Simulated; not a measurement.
## Single-point calculation of LaLuPdO4

System: LaLuPdO4 (14 atoms in the cell).
Method: DFT, PBE, plane waves, PAW, no spin polarisation.

The structure derives from an entry of the Crystallography Open Database.

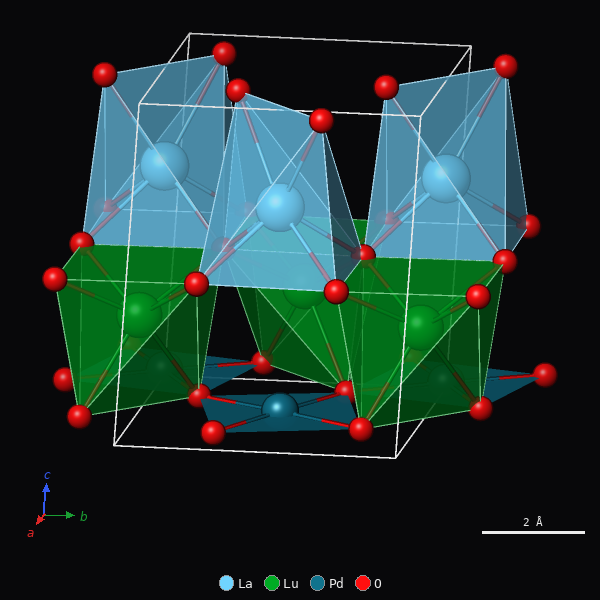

The structure (polyhedral view of the cell of the calculation, seen slightly off an axis; polyhedra are completed across the faces of the cell). An atom can appear more than once, as a periodic image.

## Input
```yaml
crystal:
  lattice:
    - [-3.9874743963, -3.9874775364, -0.0001004558]
    - [3.9846306114, -3.9846337515, -0.000394909]
    - [1.9935152243, 1.9941121994, 6.2420384212]
  atoms:
    - { symbol: La, position: [0.8435273658, 0.5006532947, 0.6834509485] }
    - { symbol: La, position: [0.3435132996, 0.0006597765, 0.6834652394] }
    - { symbol: Lu, position: [0.1577327541, 0.5006099323, 0.3118528678] }
    - { symbol: Lu, position: [0.6576593601, 0.0006050609, 0.3118490028] }
    - { symbol: Pd, position: [0.5109132249, 0.5006195005, 0.0182263249] }
    - { symbol: Pd, position: [0.0109061463, 0.0006262891, 0.0182271086] }
    - { symbol: O, position: [0.6889915507, 0.8206077621, 0.0143184706] }
    - { symbol: O, position: [0.3289307727, 0.1806518224, 0.014369302] }
    - { symbol: O, position: [0.8289093028, 0.3206058106, 0.0142890495] }
    - { symbol: O, position: [0.1890374802, 0.6806460405, 0.0143884982] }
    - { symbol: O, position: [0.4805355416, 0.2537773205, 0.4777096368] }
    - { symbol: O, position: [0.0007218651, 0.7474661872, 0.477675059] }
    - { symbol: O, position: [0.5007379881, 0.7537853539, 0.4777361253] }
    - { symbol: O, position: [-0.0195024727, 0.2474639507, 0.477645434] }
basis:
  ecutwfc: 420
  xc_grid: 4
kpoints:
  mp_grid: { grid: [4, 4, 4] }
hamiltonian:
  xc: pbe
scf:
  occupations: { method: gaussian, width: 0.05 }
output:
  forces: true
  eigenvalues: true
  stress: true
```

Launch command:
```bash
dft run input.yaml --threads 8 --pin off --max-ram 14336MiB --backend cpu --events-out ev --progress --plain --runs-dir out
```

## Log
```
Engine: dft, aarch64-unknown-linux-gnu
Pseudopotentials: kind: paw
Pseudopotential: La, paw, valence charge 11, recommended cutoff 420 eV (normal), La.paw
Pseudopotential: Lu, paw, valence charge 25, recommended cutoff 420 eV (normal), Lu.paw
Pseudopotential: Pd, paw, valence charge 18, recommended cutoff 420 eV (normal), Pd.paw
Pseudopotential: O, paw, valence charge 6, recommended cutoff 420 eV (normal), O.paw
Functional definition: PBE
  parameter kappa = 0.804
  parameter beta = 0.06672455060314922
  exchange = pbe_x(kappa = kappa, mu = beta*pi^2/3)
  correlation = pbe_c(beta = beta)
Crystal: 14 atoms, lattice volume = 198.353 Å³
Basis set: ecut = 420 eV, 3883 PW (Γ), exchange–correlation on 160×160×192 points (64 copies of the dense FFT grid, shifted against one another)
Bands: 94, of which v1, the nominal top of the filled ones, is band 78 counted from 1 (77 counted from 0)
Symmetry: 1 space group operations
Space group: P1 (ITA 1), of the structure as read, at distance tolerance 5.8e-5 Å
k-points: 36 of 64 (time reversal used)
Non-local potential: La, projectors of the file, l = 0: 3, l = 1: 2, l = 2: 2, l = 3: 3
Non-local potential: Lu, projectors of the file, l = 0: 3, l = 1: 2, l = 2: 2, l = 3: 3
Non-local potential: Pd, projectors of the file, l = 0: 2, l = 1: 2, l = 2: 2, l = 3: 1
Non-local potential: O, projectors of the file, l = 0: 2, l = 1: 2, l = 2: 1
PAW form: soft (Blöchl's): semilocal exchange-correlation on the pseudo side does not see the compensation charge
PAW one-centre angular grid: La, 590 points (default); XC on 64 Gauss nodes
PAW one-centre angular grid: Lu, 590 points (default); XC on 64 Gauss nodes
PAW one-centre angular grid: Pd, 590 points (default); XC on 64 Gauss nodes
PAW one-centre angular grid: O, 110 points (default); XC on 64 Gauss nodes
Initial density: superposition of atomic densities (neutral atoms: chi_scale 0, normalization atom), corrected by the library's trained network
Initial wavefunctions: pseudopotential atomic-orbital guess
Functional: x = pbe(κ = 0.804, μ = 0.2195149727645171), c = pbe(β = 0.06672455060314922)
SCF iter   1: F=—  HF=-60466.481323 eV  |F-HF|=—  |Δ(HF+E_count)|=         —  Δρ=4.05e-3  dr2=1.26e-2  ethr=1.77e-3  ⟨swp⟩=6.9  Hψ=16170  notcnv=0  defer=9
preconditioner: auto → Resta (q_TF=auto, 2.621 Å⁻¹)  ε∞=7.2  [insulator: Δε(μ)=0.426 eV  Ē_g=12.349 eV  σ=0.050 eV  W_gap=1.00  n_scr=62 (ndim 8)  ℏωp=30.7 eV  f_vac=0.019  D(μ)=0.00/eV (n_scr^D=0)  ε∞_Penn≈7.2]
SCF iter   2: F=—  HF=-60466.475919 eV  |F-HF|=—  |Δ(HF+E_count)|=   5.40e-3  Δρ=2.20e-3  dr2=4.84e-3  ethr=8.08e-6  ⟨swp⟩=3.0  Hψ=8551  notcnv=0  defer=356
SCF iter   3: F=—  HF=-60466.476047 eV  |F-HF|=—  |Δ(HF+E_count)|=   1.28e-4  Δρ=1.13e-3  dr2=1.90e-3  ethr=3.10e-6  ⟨swp⟩=2.0  Hψ=5457  notcnv=0  defer=235
automatic band count: iteration 3 solves 90 bands in place of 94: the levels show a gap, and the empty bands left out lie too high to hold charge; the band table lists the bands solved (type scf.n_extra_bands for more)
SCF iter   4: F=—  HF=-60466.475841 eV  |F-HF|=—  |Δ(HF+E_count)|=   2.05e-4  Δρ=2.20e-4  dr2=1.82e-4  ethr=1.22e-6  ⟨swp⟩=2.0  Hψ=5617  notcnv=0  defer=235
SCF iter   5: F=—  HF=-60466.475824 eV  |F-HF|=—  |Δ(HF+E_count)|=   1.70e-5  Δρ=1.54e-4  dr2=4.75e-5  ethr=1.17e-7  ⟨swp⟩=2.0  Hψ=5548  notcnv=0  defer=235
SCF iter   6: F=—  HF=-60466.475618 eV  |F-HF|=—  |Δ(HF+E_count)|=   2.06e-4  Δρ=7.65e-5  dr2=1.22e-5  ethr=3.04e-8  ⟨swp⟩=3.0  Hψ=6550  notcnv=0  defer=235
SCF iter   7: F=—  HF=-60466.475611 eV  |F-HF|=—  |Δ(HF+E_count)|=   7.14e-6  Δρ=3.97e-5  dr2=3.23e-6  ethr=7.82e-9  ⟨swp⟩=3.0  Hψ=7243  notcnv=0  defer=235
SCF iter   8: F=—  HF=-60466.475611 eV  |F-HF|=—  |Δ(HF+E_count)|=   2.61e-8  Δρ=1.64e-5  dr2=4.73e-7  ethr=2.07e-9  ⟨swp⟩=2.1  Hψ=5131  notcnv=0  defer=235
SCF iter   9: F=-60466.475611 eV  HF=-60466.475611 eV  |F-HF|=1.57e-8  |Δ(HF+E_count)|=   2.49e-7  Δρ=7.03e-6  dr2=9.10e-8  ethr=6.41e-11  ⟨swp⟩=13.1  Hψ=21603  notcnv=0
SCF 1 converged in 9 iterations: F = -60466.475611 eV  dr2 = 9.10e-8
  greatest PAW one-centre occupation: 0.999 electrons in one spin orbital (limit 2), on the Pd atom at site 4 (counted from 0), in its partial waves of l = 0
SCF converged after 9 iterations
Free energy (F): -60466.475611 eV
Harris-Foulkes:  -60466.475611 eV  (|F-HF|=1.57e-8)
Internal energy: -60466.475611 eV  (E = F + TS)
E sigma→0 (E₀):  -60466.475611 eV
Fermi energy:    12.094807 eV
--- Per-component energies (eV) ---
  E_band       = -377.354170
  E_kinetic    = 3649.007232
  E_local      = -22828.734883  (includes V_loc(G=0)·N_el)
  E_nonlocal   = 2165.535235
  E_hartree    = 9495.856371
  E_xc         = -1646.337690
  E_vxc        = -1992.920645  (∫ρ·V_xc dr)
  E_paw        = -34344.718379  (= ΣΔE_a)
  E_vpaw       = -361.957194  (= ΣTr[D̂ρ^β])
  E_aug_tail   = 0.019807  (compensation charges beyond the density's cutoff)
  E_ewald      = -16957.103305
  E_smearing   = -0.000000  (= −TS)
  E_closure    = 0.000000  (closes the sum)
  Σ components = -60466.475611   (vs F -60466.475611, Δ=0.00e0)
--- Forces (eV/Å), atoms counted from 1 ---
  atom   1  La    -0.00028474     0.00010293    -0.00661364
  atom   2  La     0.00007554     0.00048235    -0.00730438
  atom   3  Lu     0.00082718     0.00080657    -0.00050019
  atom   4  Lu    -0.00151186    -0.00065688    -0.00007672
  atom   5  Pd     0.00007120    -0.00101935    -0.00305763
  atom   6  Pd     0.00055265     0.00055521    -0.00310230
  atom   7  O     -0.00008939     0.00058688    -0.00049775
  atom   8  O      0.00001146    -0.00025718    -0.00047816
  atom   9  O     -0.00009638     0.00020907    -0.00045295
  atom  10  O      0.00046610    -0.00022840    -0.00042465
  atom  11  O      0.00054678    -0.00001783     0.00541683
  atom  12  O      0.00003403     0.00000376     0.00595415
  atom  13  O     -0.00063674    -0.00049472     0.00492165
  atom  14  O      0.00003706    -0.00007719     0.00637031
  max |Σ_I F_I| component: 1.55e-4 eV/Å
--- Stress (GPa, compression-positive) ---
        0.010058      -0.000532       0.000787
       -0.000532       0.009936       0.000200
        0.000787       0.000200       0.015985
  P = ⅓ Tr σ = 0.0120 GPa (0.120 kbar)
--- Band table (eV; the first three rows and the last of 36) ---
  k-point 0: bands = ["-72.2795", "-72.2794", "-41.9810", "-41.9774", "-38.2743", "-38.2742", "-38.2701", "-38.2700", "-37.4530", "-37.4526", "-18.2017", "-18.0819", "-12.9273", "-12.9268", "-12.9083", "-12.8278", "-12.7168", "-12.7156", "-6.0920", "-5.5225", "-5.5111", "-5.4098", "-5.2721", "-5.0592", "-4.9548", "-4.3469", "-1.9334", "-1.9309", "-1.9218", "-0.8939", "-0.8918", "-0.7039", "5.8348", "6.0886", "6.3186", "7.7739", "7.8164", "7.8789", "7.8997", "8.0004", "8.0082", "8.8597", "8.9534", "8.9618", "9.0308", "9.1366", "9.1844", "9.2060", "9.2102", "9.2408", "9.2606", "9.2626", "9.3321", "9.3664", "9.3726", "9.3967", "9.4077", "9.4096", "9.4457", "9.4919", "9.6296", "9.8966", "9.9328", "9.9397", "10.0787", "10.2964", "10.3411", "10.4048", "10.4812", "10.6767", "10.7508", "10.8169", "10.8608", "10.8657", "11.0386", "11.0547", "11.8217", "11.8420", "12.2940", "14.9419", "14.9943", "15.3944", "16.5941", "16.6321", "16.6598", "16.7502", "16.7528", "16.7747", "16.7837", "16.8131"]
  k-point 1: bands = ["-72.2795", "-72.2794", "-41.9810", "-41.9774", "-38.2743", "-38.2742", "-38.2701", "-38.2700", "-37.4530", "-37.4526", "-18.2024", "-18.0819", "-12.9276", "-12.9265", "-12.9025", "-12.8278", "-12.7168", "-12.7157", "-6.2490", "-5.5273", "-5.4697", "-5.4649", "-5.0751", "-5.0025", "-4.9939", "-4.3378", "-1.9370", "-1.9328", "-1.9250", "-0.8968", "-0.8897", "-0.7667", "5.8349", "6.1004", "6.3178", "7.8345", "7.8416", "7.8879", "7.9480", "7.9695", "7.9727", "8.7025", "8.9801", "8.9814", "8.9881", "9.0598", "9.1106", "9.1949", "9.1955", "9.2352", "9.2353", "9.2874", "9.3093", "9.3330", "9.3687", "9.3706", "9.3844", "9.4256", "9.4273", "9.5239", "9.6314", "9.7454", "9.9042", "9.9102", "10.2643", "10.3650", "10.3747", "10.4880", "10.6749", "10.7189", "10.8265", "10.8337", "10.8755", "10.9080", "11.0192", "11.0337", "11.8165", "11.8228", "12.2923", "14.9438", "15.2173", "15.3955", "16.6013", "16.6624", "16.7036", "16.7099", "16.7140", "16.7190", "16.7874", "16.8084"]
  k-point 2: bands = ["-72.2795", "-72.2794", "-41.9810", "-41.9774", "-38.2743", "-38.2742", "-38.2701", "-38.2700", "-37.4530", "-37.4526", "-18.2031", "-18.0819", "-12.9280", "-12.9261", "-12.8966", "-12.8279", "-12.7169", "-12.7159", "-6.3665", "-5.5320", "-5.5164", "-5.4063", "-5.0626", "-4.9418", "-4.9158", "-4.3288", "-1.9405", "-1.9347", "-1.9281", "-0.8996", "-0.8876", "-0.8312", "5.8349", "6.0910", "6.3416", "7.8276", "7.8918", "7.8989", "7.9200", "7.9401", "8.1406", "8.5310", "8.7388", "9.0122", "9.0125", "9.0287", "9.0493", "9.1869", "9.2007", "9.2090", "9.2142", "9.2754", "9.2997", "9.3313", "9.3641", "9.3738", "9.3809", "9.4369", "9.4450", "9.5115", "9.6331", "9.7453", "9.8793", "9.8834", "10.3873", "10.4682", "10.4922", "10.5857", "10.6760", "10.7547", "10.7836", "10.8589", "10.9328", "10.9857", "10.9943", "11.0100", "11.8056", "11.8127", "12.2885", "14.9519", "15.3966", "15.6081", "16.5591", "16.5845", "16.6745", "16.6891", "16.7057", "16.7482", "16.7913", "16.8092"]
  k-point 35: bands = ["-72.2795", "-72.2794", "-41.9792", "-41.9792", "-38.2744", "-38.2744", "-38.2699", "-38.2699", "-37.4528", "-37.4528", "-18.1422", "-18.1421", "-12.9289", "-12.9289", "-12.8680", "-12.8680", "-12.7101", "-12.7101", "-5.7913", "-5.7911", "-5.6012", "-5.6009", "-5.2381", "-5.2379", "-4.5157", "-4.5155", "-1.8791", "-1.8791", "-1.1990", "-1.1989", "-1.0439", "-1.0438", "5.7968", "5.7969", "7.6915", "7.6916", "7.8783", "7.8783", "8.4818", "8.4820", "8.6356", "8.6358", "8.6863", "8.6867", "8.9943", "8.9944", "9.0601", "9.0602", "9.1067", "9.1068", "9.2628", "9.2629", "9.3091", "9.3092", "9.3478", "9.3479", "9.3940", "9.3940", "9.6006", "9.6007", "9.6239", "9.6242", "9.8538", "9.8540", "9.9240", "9.9241", "10.1651", "10.1652", "10.2593", "10.2596", "10.4050", "10.4050", "10.8927", "10.8929", "11.4493", "11.4494", "11.8964", "11.8965", "13.2771", "13.2772", "15.9886", "15.9888", "16.5645", "16.5646", "16.7819", "16.7820", "16.8108", "16.8108", "16.8149", "16.8153"]
```

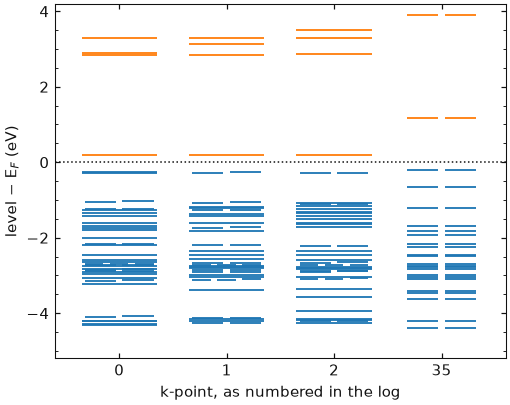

Kohn–Sham levels near the Fermi level (dotted) at the few k-points that the log prints; levels within 0.02 eV of each other stand side by side. Among these points the highest filled and lowest empty levels are 0.39 eV apart, which is the gap on the mesh.

## Key numbers

| quantity | value |
| --- | --- |
| outcome | converged |
| electrons treated | 156 |
| free energy | −60466.4756 eV |
| Fermi energy | 12.095 eV |
| gap on the k-point mesh | 0.39 eV |
| largest force (length of the vector) | 0.007 eV/Å |
| hardware | 8 threads of Arm Neoverse N1, 24 GiB of memory available, shared host |
| wall time | 21 s (CPU time 2.7 min) |
| peak memory | 1.5 GiB |

## Notes

Settings chosen away from the usual ones: basis.xc_grid set to 4.
